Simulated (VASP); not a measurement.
# SrVO3: convergence with the plane-wave cutoff and precision settings, part 3 of 3

How sensitive are energy and pressure of SrVO3 to the plane-wave cutoff and precision settings? The series runs use LDA. The start is a cell from a database of measured crystal structures.

VASP 6.6.1; LDA, spin-polarised from a ferromagnetic start (one magnetic atom a cell); plane waves and PAW (Sr_sv, V_sv, O).

Still holding for the runs below: Oxides and halides of V are often magnetic insulators, and a metal at this level, without U or exact exchange, may be an artefact.

So far. Step 12 (Precision settings: PREC = Medium): Against the first of the series the energy moves by +1.37 meV an atom and the pressure by -0.06 GPa, after 16 cycles in 19 s. Step 13 (Precision settings: PREC = Normal): Against the first of the series the energy moves by +1.37 meV an atom and the pressure by -0.06 GPa, after 16 cycles in 18 s.

### 14. Precision settings: PREC = Single

Input file INCAR:

```
SYSTEM = SrVO3
PREC = Single
ENCUT = 520
EDIFF = 1E-06
NELM = 100
ISMEAR = -1
SIGMA = 0.05
LREAL = .FALSE.
ALGO = Normal
GGA = CA
NBANDS = 31
ISPIN = 2
MAGMOM = 0 2 0 0 0
LASPH = .TRUE.
LMAXMIX = 4
LORBIT = 11
LWAVE = .FALSE.
LCHARG = .FALSE.
KPAR = 4
ISIF = 2
```

Input file POSCAR:

```
SrVO3
1.0
    3.8409000000      0.0000000000      0.0000000000
    0.0000000000      3.8409000000      0.0000000000
    0.0000000000      0.0000000000      3.8409000000
Sr V O
1 1 3
Direct
    0.5000000000      0.5000000000      0.5000000000
    0.0000000000      0.0000000000      0.0000000000
    0.5000000000      0.0000000000      0.0000000000
    0.0000000000      0.5000000000      0.0000000000
    0.0000000000      0.0000000000      0.5000000000
```

Input file KPOINTS:

```
Automatic mesh
0
Gamma
7 7 7
0 0 0
```

The projector-augmented-wave data sets are Sr_sv, V_sv and O (PBE family, release 64).

The run is started by

```
mpirun -np 4 vasp_std
```

The program printed:

```text
[... set-up lines as in an earlier step ...]
 entering main loop
       N       E                     dE             d eps       ncg     rms          rms(c)
DAV:   1     0.370633814394E+03    0.37063E+03   -0.21301E+04  2480   0.136E+03
DAV:   2    -0.301482729758E+02   -0.40078E+03   -0.38519E+03  2911   0.395E+02
DAV:   3    -0.527295037398E+02   -0.22581E+02   -0.22383E+02  3187   0.971E+01
DAV:   4    -0.533642048500E+02   -0.63470E+00   -0.63259E+00  3525   0.117E+01
[...]
DAV:  14    -0.437928611684E+02    0.29300E-04   -0.55391E-05  2898   0.682E-02    0.298E-02
DAV:  15    -0.437928525539E+02    0.86145E-05   -0.24413E-05  2597   0.426E-02    0.607E-03
DAV:  16    -0.437928528620E+02   -0.30808E-06   -0.16890E-06  2136   0.781E-03
   1 F= -.43792853E+02 E0= -.43787031E+02  d E =-.116428E-01  mag=     0.0001
```

Wall time 25 s (4 MPI ranks of AMD EPYC 7R43, shared host); peak memory 0.53 GiB; 76 s of CPU time.

OUTCAR, selected parts (step 14):

```text
  Total       -3.3019793     -3.3019793     -3.3019793     -0.0000000      0.0000000      0.0000000
  in kB      -93.3653913    -93.3653913    -93.3653913     -0.0000000      0.0000000      0.0000000
  external PRESSURE =     -93.3653913 kB  Pullay stress =       0.0000000 kB

  FREE ENERGIE OF THE ION-ELECTRON SYSTEM (eV)
  ---------------------------------------------------
  free  energy   TOTEN  =       -43.7928528620 eV

  energy  without entropy=      -43.7812100229  energy(sigma->0) =      -43.78703144

[... 4 parts as in an earlier step ...]

[... 1 further part left out ...]
[key lines of the parts left out:]
E-fermi :   5.7885
```

Against the first of the series the energy moves by +1.36 meV an atom and the pressure by -0.06 GPa, after 16 cycles in 25 s.

### 15. Precision settings: PREC = Accurate

INCAR, as its differences from that of step 14:

```diff
@@ -1,3 +1,3 @@
 SYSTEM = SrVO3
-PREC = Single
+PREC = Accurate
 ENCUT = 520
```

POSCAR is that of step 14.

KPOINTS is that of step 14.

The run is started by

```
mpirun -np 4 vasp_std
```

The program printed:

```text
[... set-up lines as in an earlier step ...]
 entering main loop
       N       E                     dE             d eps       ncg     rms          rms(c)
[... 16 cycles as in an earlier step ...]
   1 F= -.43792810E+02 E0= -.43786989E+02  d E =-.116427E-01  mag=     0.0001
```

Wall time 27 s (4 MPI ranks); peak memory 0.67 GiB.

OUTCAR, selected parts (step 15):

```text
[... 7 parts as in an earlier step ...]

[... 1 further part left out ...]
[key lines of the parts left out:]
E-fermi :   5.7886
```

Against the first of the series the energy moves by +1.37 meV an atom and the pressure by -0.06 GPa, after 16 cycles in 27 s.

### 16. Precision settings: LREAL = Auto

INCAR, as its differences from that of step 15:

```diff
@@ -7,3 +7,3 @@
 SIGMA = 0.05
-LREAL = .FALSE.
+LREAL = Auto
 ALGO = Normal
```

POSCAR is that of step 15.

KPOINTS is that of step 15.

The run is started by

```
mpirun -np 4 vasp_std
```

The program printed:

```text
[banner, memory and clock lines left out]
running    4 mpi-ranks, on    1 nodes
[...]
|                                                                             |
|               ----> ADVICE to this user running VASP <----                  |
|                                                                             |
|     You have a (more or less) 'small supercell' and for smaller cells       |
|     it is recommended to use the reciprocal-space projection scheme!        |
|     The real-space optimization is not efficient for small cells and it     |
|     is also less accurate ...                                               |
|     Therefore, set LREAL=.FALSE. in the INCAR file.                         |
|                                                                             |

 [... a notice as in an earlier step ...]

 LDA part: xc-table for (Slater(with rela. corr.)+CA(PZ))
 , standard interpolation
 POSCAR, INCAR and KPOINTS ok, starting setup
[...]
entering main loop
       N       E                     dE             d eps       ncg     rms          rms(c)
DAV:   1     0.370625797156E+03    0.37063E+03   -0.21301E+04  2480   0.136E+03
DAV:   2    -0.301515606953E+02   -0.40078E+03   -0.38518E+03  2911   0.395E+02
DAV:   3    -0.527323025046E+02   -0.22581E+02   -0.22383E+02  3187   0.971E+01
DAV:   4    -0.533670037740E+02   -0.63470E+00   -0.63260E+00  3525   0.117E+01
[...]
DAV:  14    -0.437964013651E+02    0.29204E-04   -0.55240E-05  2898   0.681E-02    0.297E-02
DAV:  15    -0.437963927690E+02    0.85961E-05   -0.24358E-05  2597   0.426E-02    0.606E-03
DAV:  16    -0.437963930770E+02   -0.30797E-06   -0.16865E-06  2129   0.780E-03
   1 F= -.43796393E+02 E0= -.43790572E+02  d E =-.116423E-01  mag=     0.0001
```

It took 42 s on 4 MPI ranks; peak memory 0.63 GiB.

Parts of OUTCAR (step 16):

```text
  Total       -3.3023040     -3.3023040     -3.3023040     -0.0000000      0.0000000     -0.0000000
  in kB      -93.3745737    -93.3745737    -93.3745737     -0.0000000      0.0000000     -0.0000000
  external PRESSURE =     -93.3745737 kB  Pullay stress =       0.0000000 kB

  FREE ENERGIE OF THE ION-ELECTRON SYSTEM (eV)
  ---------------------------------------------------
  free  energy   TOTEN  =       -43.7963930770 eV

  energy  without entropy=      -43.7847508056  energy(sigma->0) =      -43.79057194

[... 4 parts as in an earlier step ...]

[... 1 further part left out ...]
[key lines of the parts left out:]
E-fermi :   5.7887
```

Against PREC = Accurate, on which this run builds, the energy moves by -0.72 meV an atom while the pressure stays within 0.01 GPa, after 16 cycles in 42 s.

### 17. Precision settings: ADDGRID on

INCAR, as its differences from that of step 16:

```diff
@@ -7,3 +7,3 @@
 SIGMA = 0.05
-LREAL = Auto
+LREAL = .FALSE.
 ALGO = Normal
@@ -20 +20,2 @@
 ISIF = 2
+ADDGRID = .TRUE.
```

POSCAR is that of step 16.

KPOINTS is that of step 16.

The run is started by

```
mpirun -np 4 vasp_std
```

The program printed:

```text
[... set-up lines as in an earlier step ...]
 entering main loop
       N       E                     dE             d eps       ncg     rms          rms(c)
DAV:   1     0.370633714119E+03    0.37063E+03   -0.21301E+04  2480   0.136E+03
DAV:   2    -0.301480763522E+02   -0.40078E+03   -0.38519E+03  2911   0.395E+02
DAV:   3    -0.527292974846E+02   -0.22581E+02   -0.22383E+02  3187   0.971E+01
DAV:   4    -0.533640076360E+02   -0.63471E+00   -0.63260E+00  3525   0.117E+01
[...]
DAV:  14    -0.437928015901E+02    0.29288E-04   -0.55371E-05  2898   0.682E-02    0.298E-02
DAV:  15    -0.437927929753E+02    0.86148E-05   -0.24402E-05  2597   0.426E-02    0.606E-03
DAV:  16    -0.437927932845E+02   -0.30920E-06   -0.16893E-06  2136   0.781E-03
   1 F= -.43792793E+02 E0= -.43786972E+02  d E =-.116427E-01  mag=     0.0001
```

Run time: 40 s. Hardware: 4 MPI ranks; peak memory 0.98 GiB.

From OUTCAR (step 17):

```text
  Total       -3.3035296     -3.3035296     -3.3035296      0.0000000      0.0000000     -0.0000000
  in kB      -93.4092295    -93.4092295    -93.4092295      0.0000000      0.0000000     -0.0000000
  external PRESSURE =     -93.4092295 kB  Pullay stress =       0.0000000 kB

  FREE ENERGIE OF THE ION-ELECTRON SYSTEM (eV)
  ---------------------------------------------------
  free  energy   TOTEN  =       -43.7927932845 eV

  energy  without entropy=      -43.7811505505  energy(sigma->0) =      -43.78697192

[... 4 parts as in an earlier step ...]

[... 1 further part left out ...]
[key lines of the parts left out:]
E-fermi :   5.7886
```

Against PREC = Accurate, on which this run builds, the energy stays within 0.01 meV an atom and the pressure within 0.01 GPa, after 16 cycles in 40 s.

### 18. Precision settings: LASPH off

INCAR, as its differences from that of step 17:

```diff
@@ -13,3 +13,3 @@
 MAGMOM = 0 2 0 0 0
-LASPH = .TRUE.
+LASPH = .FALSE.
 LMAXMIX = 4
@@ -20,2 +20 @@
 ISIF = 2
-ADDGRID = .TRUE.
```

POSCAR is that of step 17.

KPOINTS is that of step 17.

The run is started by

```
mpirun -np 4 vasp_std
```

The program printed:

```text
[... set-up lines as in an earlier step ...]
 entering main loop
       N       E                     dE             d eps       ncg     rms          rms(c)
[... 1 cycle as in an earlier step ...]
DAV:   2    -0.301481065130E+02   -0.40078E+03   -0.38519E+03  2911   0.395E+02
DAV:   3    -0.527293286036E+02   -0.22581E+02   -0.22383E+02  3187   0.971E+01
DAV:   4    -0.533640387534E+02   -0.63471E+00   -0.63260E+00  3525   0.117E+01
DAV:   5    -0.533777902888E+02   -0.13752E-01   -0.13751E-01  3022   0.130E+00    0.407E+01
[...]
DAV:  14    -0.437928127910E+02    0.29289E-04   -0.55373E-05  2891   0.682E-02    0.298E-02
DAV:  15    -0.437928041820E+02    0.86090E-05   -0.24425E-05  2597   0.426E-02    0.607E-03
DAV:  16    -0.437928044915E+02   -0.30950E-06   -0.16871E-06  2142   0.780E-03
   1 F= -.43792804E+02 E0= -.43786983E+02  d E =-.116427E-01  mag=     0.0001
```

It took 26 s on 4 MPI ranks; peak memory 0.65 GiB.

From OUTCAR (step 18):

```text
  Total       -3.3034705     -3.3034705     -3.3034705      0.0000000     -0.0000000      0.0000000
  in kB      -93.4075586    -93.4075586    -93.4075586      0.0000000     -0.0000000      0.0000000
  external PRESSURE =     -93.4075586 kB  Pullay stress =       0.0000000 kB

 POSITION                                       TOTAL-FORCE (eV/Angst)
 -----------------------------------------------------------------------------------
      1.92045      1.92045      1.92045         0.000000      0.000000      0.000000
      0.00000      0.00000      0.00000         0.000000      0.000000      0.000000
      1.92045      0.00000      0.00000         0.000000      0.000000      0.000000
      0.00000      1.92045      0.00000         0.000000      0.000000      0.000000
      0.00000      0.00000      1.92045         0.000000      0.000000      0.000000
 -----------------------------------------------------------------------------------
    total drift:                               -0.000000     -0.000000      0.000000

  FREE ENERGIE OF THE ION-ELECTRON SYSTEM (eV)
  ---------------------------------------------------
  free  energy   TOTEN  =       -43.7928044915 eV

  energy  without entropy=      -43.7811617704  energy(sigma->0) =      -43.78698313

[... 3 parts as in an earlier step ...]

[... 1 further part left out ...]
[key lines of the parts left out:]
E-fermi :   5.7886
```

Against PREC = Accurate, on which this run builds, the energy stays within 0.01 meV an atom and the pressure within 0.01 GPa, after 16 cycles in 26 s.

### 19. The precision settings series as a table

This step: convergence of LDA results with the precision; plane waves and PAW (VASP 6.6.1).

No new run; the numbers come from the runs before.

Differences are taken from the run with PREC = Normal. Results of the series, by row:

| setting | status | energy less the reference (meV/atom) | pressure (GPa) | moment (μB) | SCF cycles | wall time (s) |
| --- | --- | --- | --- | --- | --- | --- |
| PREC = Low | converged | -1.369 | -9.279 | 1.00e-4 | 16 | 21 |
| PREC = Medium | converged | -0.00345 | -9.338 | 1.00e-4 | 16 | 18.8 |
| PREC = Normal | converged | 0 | -9.34 | 1.00e-4 | 16 | 18.2 |
| PREC = Single | converged | -0.008294 | -9.337 | 1.00e-4 | 16 | 25 |
| PREC = Accurate | converged | 2.88e-4 | -9.341 | 1.00e-4 | 16 | 27 |
| LREAL = Auto | converged | -0.7164 | -9.337 | 1.00e-4 | 16 | 42 |
| ADDGRID = .TRUE. | converged | 0.00361 | -9.341 | 1.00e-4 | 16 | 40 |
| LASPH = .FALSE. | converged | 0.001368 | -9.341 | 1.00e-4 | 16 | 26 |

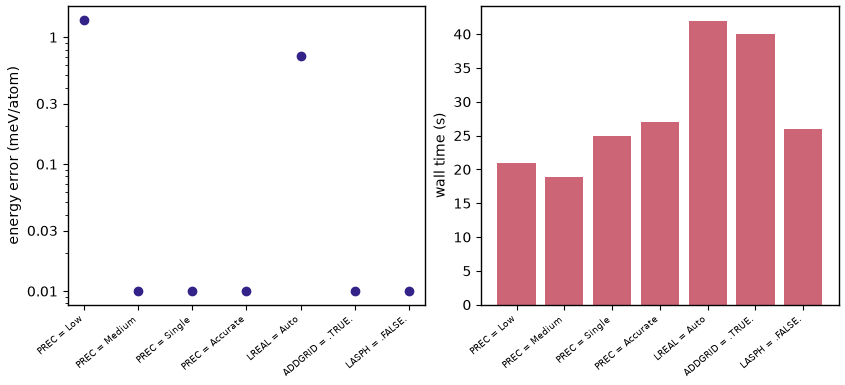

The energy error in size, against the reference run (errors under 0.01 are drawn at 0.01), and the wall time by setting.

### 20. What came out

* plane-wave cutoff from which the energy stays within 10 meV/atom of the reference: ENCUT = 360
* plane-wave cutoff from which the energy stays within 1 meV/atom of the reference: ENCUT = 640
* plane-wave cutoff from which the pressure stays within 0.2 GPa of the reference: none before the reference itself
* spread of the pressure over the plane-wave cutoff: 109 GPa
* spread of the energy over the plane-wave cutoff: 106 meV/atom
* spread of the pressure over the precision settings: 0.0623 GPa
* spread of the energy over the precision settings: 1.37 meV/atom

In words: From ENCUT = 640 on, the energy stays within 1 meV an atom of the reference, at 63 % of its time. The pressure doesn't settle within 0.2 GPa before the reference. These cutoffs are 0.6 to 2 times the default of the data sets, about 400 eV; at the default the run is off by -3.6 meV an atom, -6.18 GPa, and at 1.3 times by +1.7 meV an atom, -0.03 GPa. Energy differences between like cells converge faster than these totals. Among the precision settings, PREC = Low moves the energy most against PREC = Accurate (-1.4 meV an atom), and PREC = Low the pressure (+0.06 GPa). The fastest converged run is PREC = Normal, at 18 s against 27 s; on a shared host such times are rough. LREAL = Auto is slower here: projection in real space pays only in large cells. LASPH acts on gradient terms inside the spheres, which LDA lacks, so this test can't show its weight. Differences are taken from the run with ENCUT = 800, which is itself not the exact limit. Forces vanish by symmetry in this cell, so the series can't test them. The runs at ENCUT = 240; ENCUT = 300; ENCUT = 360; ENCUT = 400 are over 30 meV an atom or 2 GPa off and describe the material poorly.

[Lines on the potential files, build, host, timing and source positions are cut from VASP's logs without a mark.]

[Logs are printed without paths, hosts, clocks, repeated set-up lines and the standing remarks that a program may print on its own settings, such as how far it seeks lower states.]

[Hosts, paths, dates, database ids (printed as entryN), source tags and the programs' standing remarks are cut or masked in the printed files.]

[A measured line is paired with the nearest computed mode of its activity, which favours agreement.]

[In band tables of VASP the shares of atoms and orbitals are scaled to a sum of 1 inside the atoms' spheres.]
